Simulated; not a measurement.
# Real and imaginary parts of ε for BeSe

BeSe, cubic, space group F4̄3m (No. 216), a = 5.070 Å. The response was computed with PBE, from independent transitions between the bands, on a mesh of 12 × 12 × 12 k-points, with Gaussian lines of 0.25 eV full width.

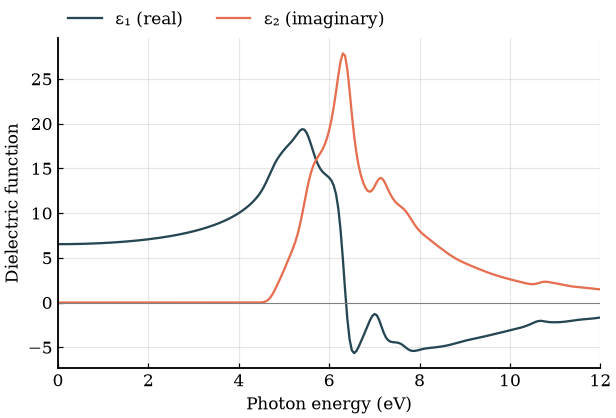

With the ions held still, the dielectric constant at zero frequency is 6.52; its root, 2.55, is the refractive index between the lattice vibrations and the gap. ε₂ is largest at 6.3 eV, where it reaches 27.8. ε₁ turns negative at 6.4 eV. The smallest vertical gap on the mesh is 4.69 eV.

Weak waves in the curves can still stem from the k-mesh. The attraction between electron and hole is left out; it would move strength to lower energies. Local fields are left out too. The smallest gap of all, 2.54 eV on the mesh, is indirect; the weak absorption that sets in there needs phonons and is missing here. PBE as a rule gives too small gaps, so direct absorption probably starts at a higher energy in the real crystal.

Measured cost: 2.6 s on 4 threads of AMD EPYC 9R45 (Zen 5), shared host (SCF and optical response, PBE, BeSe, 2 atoms, k-mesh 8×8×8, cutoff 420 eV, dense mesh 12×12×12).
